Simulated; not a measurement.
# ThSiO4 (I4_1/amd):V_Th, thermodynamic levels from a 96-atom cell

Wanted: the transition levels of a vacancy in ThSiO4 (I4_1/amd), from a cell of 96 host atoms with 1 Th taken out.

Program: an electronic-structure code. Level of theory: place-levels on PBEsol runs: charge-transition levels and formation energies with image-charge correction and potential alignment at the atomic sites; PAW set soft_1. Results are calculated unless marked as measured.

**1. The starting structure**

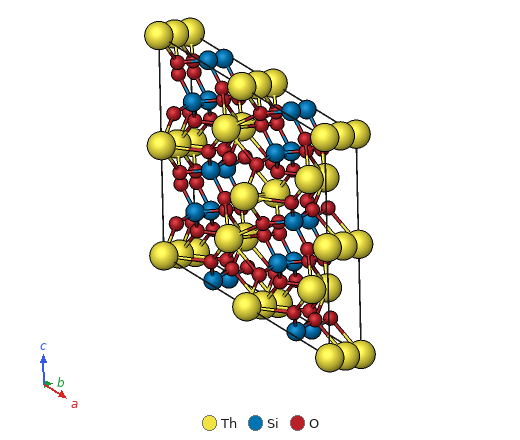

Start, viewed slightly off an axis; thorium yellow, silicon blue, oxygen red. Bonds to atoms that aren't drawn are left out. Some periodic images of atoms are drawn too.

The cell holds 95 atoms: 15 Th, 16 Si and 64 O. Its edges and angles: a = 11.891 Å, b = 11.891 Å, c = 11.891 Å, α = 106.3°, β = 106.3°, γ = 116.0°. It derives from ThSiO4 (space group I4_1/amd). Nearest the centre at fractional (0.750, 0.750, 0.500): O94 at 2.36 Å, O79 at 2.36 Å, O89 at 2.36 Å, O82 at 2.36 Å, O56 at 2.45 Å, O48 at 2.45 Å, O88 at 2.45 Å, O81 at 2.45 Å.

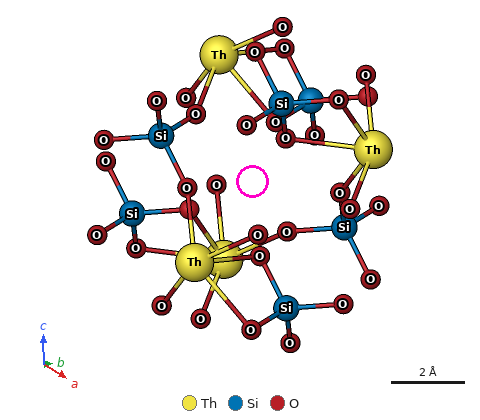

The atoms within 5 Å of the centre. A ring marks the centre wherever it is empty.

Screening for the image-charge correction: ε∞ = (3.70, 3.70, 3.93), ε0 = (13.49, 13.49, 12.00), from a response run on this crystal (DFPT, PBEsol) at that run's own cell.

The cell's shortest repeat is 11.9 Å.

**2. Charge states**

A transition level is the Fermi level at which two charge states cost the same, so each charge needs its own total energy, at its own relaxed structure.

Random displacements of about 0.05 Å break the site symmetry at the start, so that the relaxation can reach a distorted minimum if there is one. Forces are taken at the zone centre alone. The cell holds 4 electrons more than the neutral one, with a uniform background that keeps it neutral on the whole.

One state's input; the others differ in charge, spin, start and seed, and in occupations where the table says so.

qm4.relax/input.yaml

```yaml
crystal:
  lattice:
    - [-3.56516472, 3.56516472, 3.15100378]
    - [3.56516472, -3.56516472, 3.15100378]
    - [3.56516472, 3.56516472, -3.15100378]
  atoms:
    - { symbol: Th, position: [0.5, 0.5, 0.0] }
    - { symbol: Th, position: [0.25, 0.75, 0.5] }
    - { symbol: Si, position: [0.0, 0.0, 0.0] }
    - { symbol: Si, position: [0.75, 0.25, 0.5] }
    - { symbol: O, position: [0.166937, 0.344175, 0.177237] }
    - { symbol: O, position: [0.7397, 0.416937, 0.322763] }
    - { symbol: O, position: [0.094175, 0.416937, 0.677237] }
    - { symbol: O, position: [0.166937, 0.9897, 0.822763] }
    - { symbol: O, position: [0.655825, 0.833063, 0.822763] }
    - { symbol: O, position: [0.583063, 0.2603, 0.677237] }
    - { symbol: O, position: [0.583063, 0.905825, 0.322763] }
    - { symbol: O, position: [0.0103, 0.833063, 0.177237] }
  supercell: [2, 2, 2]
  defects: [{ vacancy: 84 }]
total_charge: -4
basis:
  ecutwfc: 420
  xc_grid: 2
hamiltonian:
  xc: pbesol
  pseudopotentials: { kind: paw, paw: { folder: soft_1 }, xc_functional: pbe }
kpoints:
  mp_grid: { grid: [1, 1, 1] }
scf:
  occupations: { method: fixed }
  max_iter: 60
output:
  forces: true
  charged_corrections:
    epsilon: [3.7, 3.7, 3.93]
    static_epsilon: [13.49, 13.49, 12.0]
    defect_position: [0.75, 0.75, 0.5]
relax:
  f_tol: 0.02
  max_steps: 60
  random_displacement: { amplitude: 0.05, seed: 3243 }
checkpoint:
  write: "../qm4.relax.run"
  compress: false
  write_wavefunctions: true
  write_every: 100000
```

On the command line:

```console
$ dft run input.yaml --threads 4 --pin off --max-ram 17899MiB --backend cpu --events-out ev --progress --plain --runs-dir out
```

The energy is taken again at one point at (¼, ¼, ¼), on the same structure.

The run of this state that the levels use, under PBEsol:

qm4.semi/input.yaml

```yaml
crystal:
  checkpoint: "../qm4.relax.run"
  host: checkpoint
total_charge: -4
basis:
  ecutwfc: 420
  xc_grid: 2
hamiltonian:
  xc: pbesol
  pseudopotentials: { kind: paw, paw: { folder: soft_1 }, xc_functional: pbe }
kpoints:
  mp_grid: { grid: [1, 1, 1], shift: [0.25, 0.25, 0.25] }
scf:
  occupations: { method: fermi_dirac, width: 0.01 }
  max_iter: 60
output:
  forces: true
  charged_corrections:
    epsilon: [3.7, 3.7, 3.93]
    static_epsilon: [13.49, 13.49, 12.0]
    defect_position: [0.75, 0.75, 0.5]
  eigenvalues: true
  eigenstates: { localisation: true }
  populations: true
checkpoint:
  read: "../qm4.relax.run"
  write: "../qm4.semi.run"
  compress: false
  write_wavefunctions: false
  write_every: 100000
```

Relaxations under PBEsol at the zone centre alone; times on 4 threads of Arm Neoverse V2, shared host:

| charge | moment (μB) | occupations | outcome | steps | largest displacement against the far atoms (Å) | time |
| --- | --- | --- | --- | --- | --- | --- |
| −4 | 0 | fixed | converged | 5 | 0.23 | 51 s |
| −3 | 1 | fixed | converged | 8 | 0.22 | 5.1 min |
| −2 | 0 | fixed | not converged | - | - | 40 s |
| −2 | 0 | fermi-dirac | converged | 6 | 0.20 | 2 min |
| −1 | 1 | fixed | converged | 16 | 0.19 | 10 min |
| 0 | 0 | fixed | not converged | - | - | 36 s |
| 0 | 0 | fermi-dirac | converged | 6 | 0.14 | 93 s |
| −2 | 2 | fixed | converged | 10 | 0.21 | 5.7 min |
| 0 | 2 | fixed | converged | 10 | 0.13 | 6.3 min |
| 0 | 4 | fixed | converged | 10 | 0.15 | 6.2 min |

Single points under PBEsol at one point at (¼, ¼, ¼); times on 4 threads of Arm Neoverse V2, shared host:

| charge | moment (μB) | occupations | outcome | time |
| --- | --- | --- | --- | --- |
| −4 | 0 | fermi-dirac | converged | 43 s |
| −3 | 1 | fermi-dirac | converged | 2.5 min |
| −2 | 0 | fermi-dirac | converged | 62 s |
| −1 | 1 | fermi-dirac | converged | 3.3 min |
| 0 | 0 | fermi-dirac | converged | 79 s |
| −2 | 2 | fermi-dirac | converged | 2.8 min |
| 0 | 2 | fermi-dirac | converged | 2.8 min |
| 0 | 4 | fermi-dirac | converged | 2.4 min |

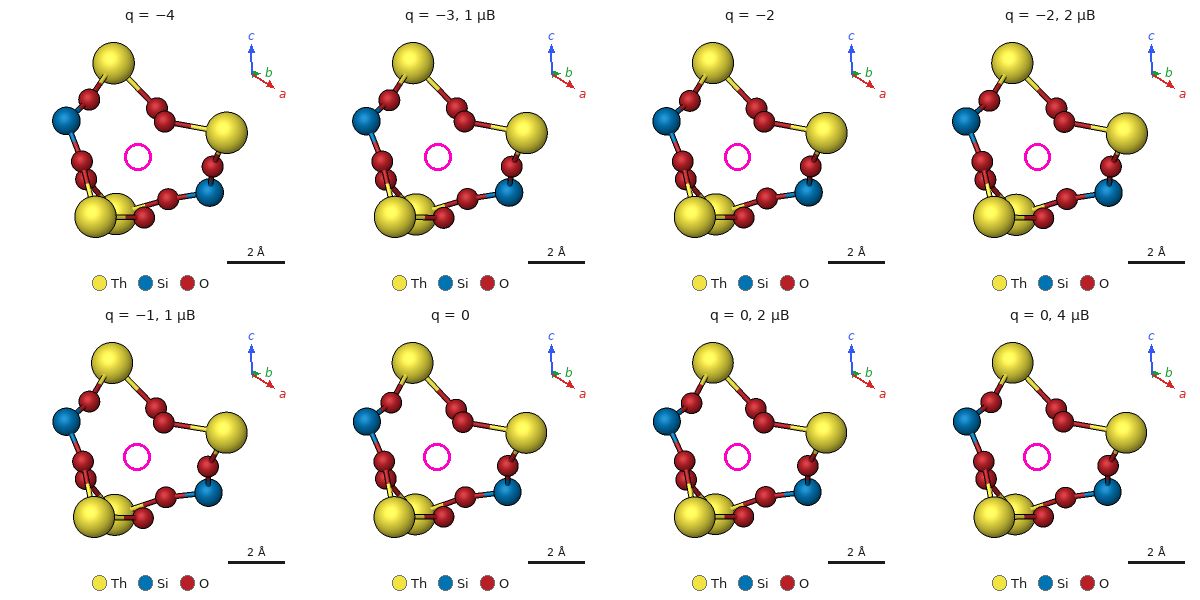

The structures near the centre after relaxation with PBEsol, by charge. A ring marks the centre wherever it is empty.

Distances (Å) from the ideal centre to the nearest atoms after relaxation with PBEsol:

```csv
charge,moment (μB),1.,2.,3.,4.,5.,6.
−4,0,O 2.46,O 2.47,O 2.47,O 2.47,O 2.68,O 2.68
−3,1,O 2.48,O 2.48,O 2.48,O 2.48,O 2.66,O 2.67
−2,0,O 2.48,O 2.48,O 2.48,O 2.48,O 2.64,O 2.64
−2,2,O 2.49,O 2.49,O 2.49,O 2.49,O 2.65,O 2.66
−1,1,O 2.47,O 2.48,O 2.50,O 2.50,O 2.57,O 2.57
0,0,O 2.46,O 2.46,O 2.46,O 2.46,O 2.57,O 2.57
0,2,O 2.48,O 2.48,O 2.49,O 2.49,O 2.57,O 2.57
0,4,O 2.47,O 2.47,O 2.48,O 2.48,O 2.58,O 2.58
```

**3. Levels against the band edges, PBEsol**

A charged cell interacts with its images and the background, and its potential has another zero than the host's. place-levels removes the first by a point-charge model, screened by the static dielectric constant since the ions have relaxed around the charge, and the second by comparing potentials at atoms far from the defect.

The host is a run of the defect-free crystal in the same cutoffs, grids and k-points, so that basis and sampling errors cancel in part in the differences. The host is run in a cell of 12 atoms on a matching mesh. Its band edges are searched through the zone by a band path, so the gap is smaller than, or equal to, that on the mesh.

levels.semi.yaml

```yaml
host:
  run: host.semi.run
states: [qm4.semi.run, qm3_M1.semi.run, qm2.semi.run, qm1_M1.semi.run, q0.semi.run, qm2_M2.semi.run, q0_M2.semi.run, q0_M4.semi.run]
geometry_from:
  qm4.semi.run: qm4.relax.run
  qm3_M1.semi.run: qm3_M1.relax.run
  qm2.semi.run: qm2.relax_smeared.run
  qm1_M1.semi.run: qm1_M1.relax.run
  q0.semi.run: q0.relax_smeared.run
  qm2_M2.semi.run: qm2_M2.relax.run
  q0_M2.semi.run: q0_M2.relax.run
  q0_M4.semi.run: q0_M4.relax.run
  host.semi.run: host.relax.run
```

On the command line:

```console
$ dft place-levels levels.semi.yaml -- --threads 4 --pin off --max-ram 17899MiB
```

Numbers of over 12 decimals in the logs are rounded to 6 here.

Log:

```text
[... repeated set-up lines and file paths are left out, and long positions are rounded to six places ...]
(0/-1) 0.161 eV above the valence edge, 4.827 eV under the conduction edge
(-1/-2) 0.351 eV above the valence edge, 4.638 eV under the conduction edge
(-2/-3) 0.643 eV above the valence edge, 4.345 eV under the conduction edge
(-3/-4) 0.903 eV above the valence edge, 4.085 eV under the conduction edge
  edges by pbesol, gap 4.989 eV; the host is sampled to repeats of 19.03 Å
  the defect's cells are sampled to repeats of 19.03 Å, like sampling
  charge 0: +0.000 eV for its dipole among its images, +0.000 omitted
  states[7] (q0_M4.semi.run): levels filled in part (TS 0.015 eV): its energy is of no whole electron's
  charge -1: -241899.7542 eV with its correction of +0.679 eV, at epsilon [13.49, 13.49, 12], aligned at sites: -0.5319 eV, mean over 33 atomic sites at or beyond 5.95 Å from the defect at [0.7500, 0.7500, 0.5000], with +0.000000 for the charge's moments and [...]
  states[3] (qm1_M1.semi.run): levels filled in part (TS 0.020 eV): its energy is of no whole electron's
  charge -2: -241891.8035 eV with its correction of +1.573 eV, at epsilon [13.49, 13.49, 12], aligned at sites: -0.4912 eV, mean over 33 atomic sites at or beyond 5.95 Å from the defect at [0.7500, 0.7500, 0.5000], with +0.000000 for the charge's moments and [...]
  states[5] (qm2_M2.semi.run): levels filled in part (TS 0.015 eV): its energy is of no whole electron's
  charge -3: -241883.5605 eV with its correction of +2.625 eV, at epsilon [13.49, 13.49, 12], aligned at sites: -0.4325 eV, mean over 33 atomic sites at or beyond 5.95 Å from the defect at [0.7500, 0.7500, 0.5000], with +0.000000 for the charge's moments and [...]
  states[1] (qm3_M1.semi.run): levels filled in part (TS 0.011 eV): its energy is of no whole electron's
  charge -4: -241875.0575 eV with its correction of +3.836 eV, at epsilon [13.49, 13.49, 12], aligned at sites: -0.3689 eV, mean over 33 atomic sites at or beyond 5.95 Å from the defect at [0.7500, 0.7500, 0.5000], with +0.000000 for the charge's moments and [...]
  charge 0: states[6] (q0_M2.semi.run) stands 0.019 eV higher, with a moment of 2.00 μB against 4.00
  states[6] (q0_M2.semi.run): levels filled in part (TS 0.008 eV): its energy is of no whole electron's
  charge 0: states[4] (q0.semi.run) stands 0.363 eV higher, with a moment of 0.00 μB against 4.00
  states[4] (q0.semi.run): levels filled in part (TS 0.052 eV): its energy is of no whole electron's
  charge -2: states[2] (qm2.semi.run) stands 0.101 eV higher, with a moment of 0.00 μB against 2.00
  states[2] (qm2.semi.run): levels filled in part (TS 0.035 eV): its energy is of no whole electron's
  of states[7] (q0_M4.semi.run): its displacements don't fall off away from the defect: farther atoms stand 0.017 Å off the host's places. [...]
  of states[3] (qm1_M1.semi.run): how wide its charge is, is not read beside other atoms or cores, and a band state would take no correction. [...]
  of states[5] (qm2_M2.semi.run): how wide its charge is, is not read beside other atoms or cores, and a band state would take no correction. [...]
  of states[1] (qm3_M1.semi.run): how wide its charge is, is not read beside other atoms or cores, and a band state would take no correction. [...]
  of states[0] (qm4.semi.run): how wide its charge is, is not read beside other atoms or cores, and a band state would take no correction. [...]
  of states[6] (q0_M2.semi.run): its displacements don't fall off away from the defect: farther atoms stand 0.017 Å off the host's places. [...]
  of states[4] (q0.semi.run): its displacements don't fall off away from the defect: farther atoms stand 0.017 Å off the host's places. [...]
  of states[2] (qm2.semi.run): how wide its charge is, is not read beside other atoms or cores, and a band state would take no correction. [...]
```

It took 0.48 s on 4 threads of Arm Neoverse V2, shared host.

Levels between the charges placed, in eV above the valence top:

```csv
,gap (eV),(0/−1),(−1/−2),(−2/−3),(−3/−4)
PBEsol,4.99,0.16,0.35,0.64,0.90
```

Corrections by state:

```
charge  moment (μB)  image terms and alignment (eV)  band filling (eV)                                  ε used  over the lowest of its charge, as the program ranks them, band filling apart (eV)
     0          4.0                           0.000                  -                                       -                                                                              0.000
    −1          1.0                           0.679                  -  principal values (12.00, 13.49, 13.49)                                                                              0.000
    −2          2.0                           1.573                  -  principal values (12.00, 13.49, 13.49)                                                                              0.000
    −3          1.0                           2.625                  -  principal values (12.00, 13.49, 13.49)                                                                              0.000
    −4          0.0                           3.836                  -  principal values (12.00, 13.49, 13.49)                                                                              0.000
     0          2.0                           0.000                  -                                       -                                                                              0.019
     0          0.0                           0.000                  -                                       -                                                                              0.363
    −2          0.0                           1.561                  -  principal values (12.00, 13.49, 13.49)                                                                              0.101
```

From the program's caveats on the states, each cut to its opening words:

- charge 0 (4 μB), 0 (2 μB), 0: its displacements don't fall off away from the defect: farther atoms stand 0.017 Å off the host's places
- charge −1 (1 μB), −2 (2 μB), −3 (1 μB), −4, −2: how wide its charge is, is not read beside other atoms or cores, and a band state would take no correction
- charge −1 (1 μB): the host's ions (past the first shell or, of a walk that freed a part, those that it held) aren't shown at rest: they stand up to 0.155 Å off their sites, 3.85 [...]
- charge −1 (1 μB): its displacements don't fall off away from the defect: farther atoms stand 0.025 Å off the host's places
- charge −1 (1 μB): its moments are held at its close (magnetization.spin_locking), by a field of 0.066 eV a Bohr magneton, and its energy and levels are of the state that this [...]
- charge −2 (2 μB): its alignment with the host at atomic sites is doubtful: the mean over the far sites moves by -0.0752 eV from their farther parts to their nearer, more than [...]
- charge −2 (2 μB): its displacements don't fall off away from the defect: farther atoms stand 0.019 Å off the host's places
- charge −3 (1 μB): its alignment with the host at atomic sites is doubtful: the mean over the far sites moves by -0.1996 eV from their farther parts to their nearer, more than [...]
- charge −3 (1 μB): its displacements don't fall off away from the defect: farther atoms stand 0.027 Å off the host's places
- charge −4: its alignment with the host at atomic sites is doubtful: the mean over the far sites moves by -0.3310 eV from their farther parts to their nearer, more than [...]
- charge −4: its displacements don't fall off away from the defect: farther atoms stand 0.036 Å off the host's places
- charge −2: its alignment with the host at atomic sites is doubtful: the mean over the far sites moves by -0.1056 eV from their farther parts to their nearer, more than [...]
- charge −2: its displacements don't fall off away from the defect: farther atoms stand 0.022 Å off the host's places

Charge transition levels, in eV, zero at the valence-band top of the host:

|  | conduction bottom | valence top |
| --- | --- | --- |
| V_Th | 4.99 | 0.00 |

```csv
,level,energy (eV)
V_Th,(0/−1),0.16
V_Th,(−1/−2),0.35
V_Th,(−2/−3),0.64
V_Th,(−3/−4),0.90
```

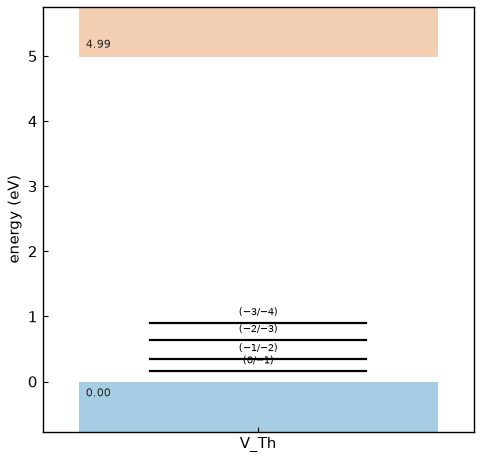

Charge transition levels. Shaded: valence and conduction bands.

**4. Summary of results**

```
gap of the host                                                          : 4.99 eV (PBEsol)
level (0/minus 1)                                                        : 0.16 eV above the valence top
level (minus 1/minus 2)                                                  : 0.35 eV above the valence top
level (minus 2/minus 3)                                                  : 0.64 eV above the valence top
level (minus 3/minus 4)                                                  : 0.90 eV above the valence top
lowest of the charges placed, just above the valence top (0.02 eV)       : 0
lowest of the charges placed, just below the conduction bottom (0.02 eV) : −4
```

In words: Of the charges placed (−4, −3, −2, −1 and 0), the lowest changes at 0.16 eV (0/−1), 0.35 eV (−1/−2), 0.64 eV (−2/−3) and 0.90 eV (−3/−4) above the valence top, in a gap of 4.99 eV. (0/−1), (−1/−2), (−2/−3) and (−3/−4) lie nearer to a band edge than the share of the finite-size correction in them (0.68, 0.89, 1.05 and 1.21 eV), and that correction holds for a localised charge alone. Charges above 0 and below −4 were not placed, so these runs say nothing of levels that involve them. States placed: 0 at 4 μB, 2 μB and 0 μB; −1 at 1 μB; −2 at 2 μB and 0 μB; −3 at 1 μB; −4 at 0 μB. Other spin states or structures, where not listed, weren't placed. Corrections reach 3.8 eV, so the cell is small for these charges and their levels are rough. The program doubts the alignment of potentials for at least one state, a sign that the cell is small. What this leaves open: one k-point off the zone centre stands for the whole zone; PBEsol makes the gap too small and tends to spread out bound carriers; spin–orbit coupling, which can matter with heavy atoms, is left out; force components of up to 0.29 eV/Å remain in a run at the final settings.

[Logs are printed without paths, hosts, clocks, repeated set-up lines and the standing remarks that a program may print on its own settings, such as how far it seeks lower states.]

[Hosts, paths, dates, database ids (printed as entryN), source tags and the programs' standing remarks are cut or masked in the printed files.]

[Where a table of states has a column of steps, it counts the stored structures, which are thinned; the runs took as many ionic steps or more.]

[A defect's name tells the site on which it was built; relaxed atoms can leave that site.]

[For some hosts the program warned that the k-mesh of the response run may be too coarse for force constants and the static dielectric constant; such warnings are not shown here.]
